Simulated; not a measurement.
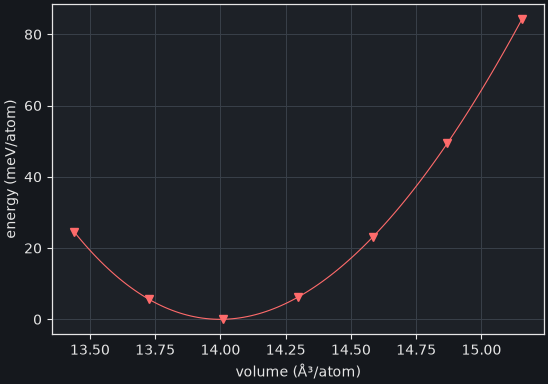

The figure shows the energy against volume for Tc, space group P6_3/mmc (No. 194).

The given structure:
```yaml
crystal:
  lattice:
    - [2.74000, 0.00000, 0.00000]
    - [-1.37000, 2.37291, 0.00000]
    - [0.00000, 0.00000, 4.39800]
  atoms:
    - { symbol: Tc, position: [0.66667, 0.33333, 0.75000] }
    - { symbol: Tc, position: [0.33333, 0.66667, 0.25000] }
```

Method: all-electron LAPW DFT, no spin polarisation; energies at scaled volumes of the given cell, shape and fractions fixed, counted from the fit's minimum, third-order Birch-Murnaghan fit. Level: PBEsol.

```csv
setting,value
k mesh,11×11×6
occupations,Fermi–Dirac
smearing width,0.05 eV
potentials,"all electron LAPW, scalar relativistic"
program settings,basis error eV/atom 0.0005
```

From this curve and the settings, what does the calculation give for the pressure at the same points?

The pressure falls from 14.60 GPa at volume 13.44 Å³/atom to −21.71 GPa at 15.16 Å³/atom, and changes sign near 14.00 Å³/atom.

```tsv
volume (Å³/atom)	pressure (GPa)
13.44	14.60
13.73	6.75
14.01	-0.28
14.30	-6.57
14.58	-12.19
14.87	-17.22
15.16	-21.71
```

Keep in mind: shape and atomic fractions are frozen while scaling, which makes layered, chain and framework solids too stiff.

The PBEsol equation of state behind this (2 atoms in its input) took 2.5 min (wall time) on one thread of Arm Neoverse V1. The host was shared, so the time is rough. The program was a development build.
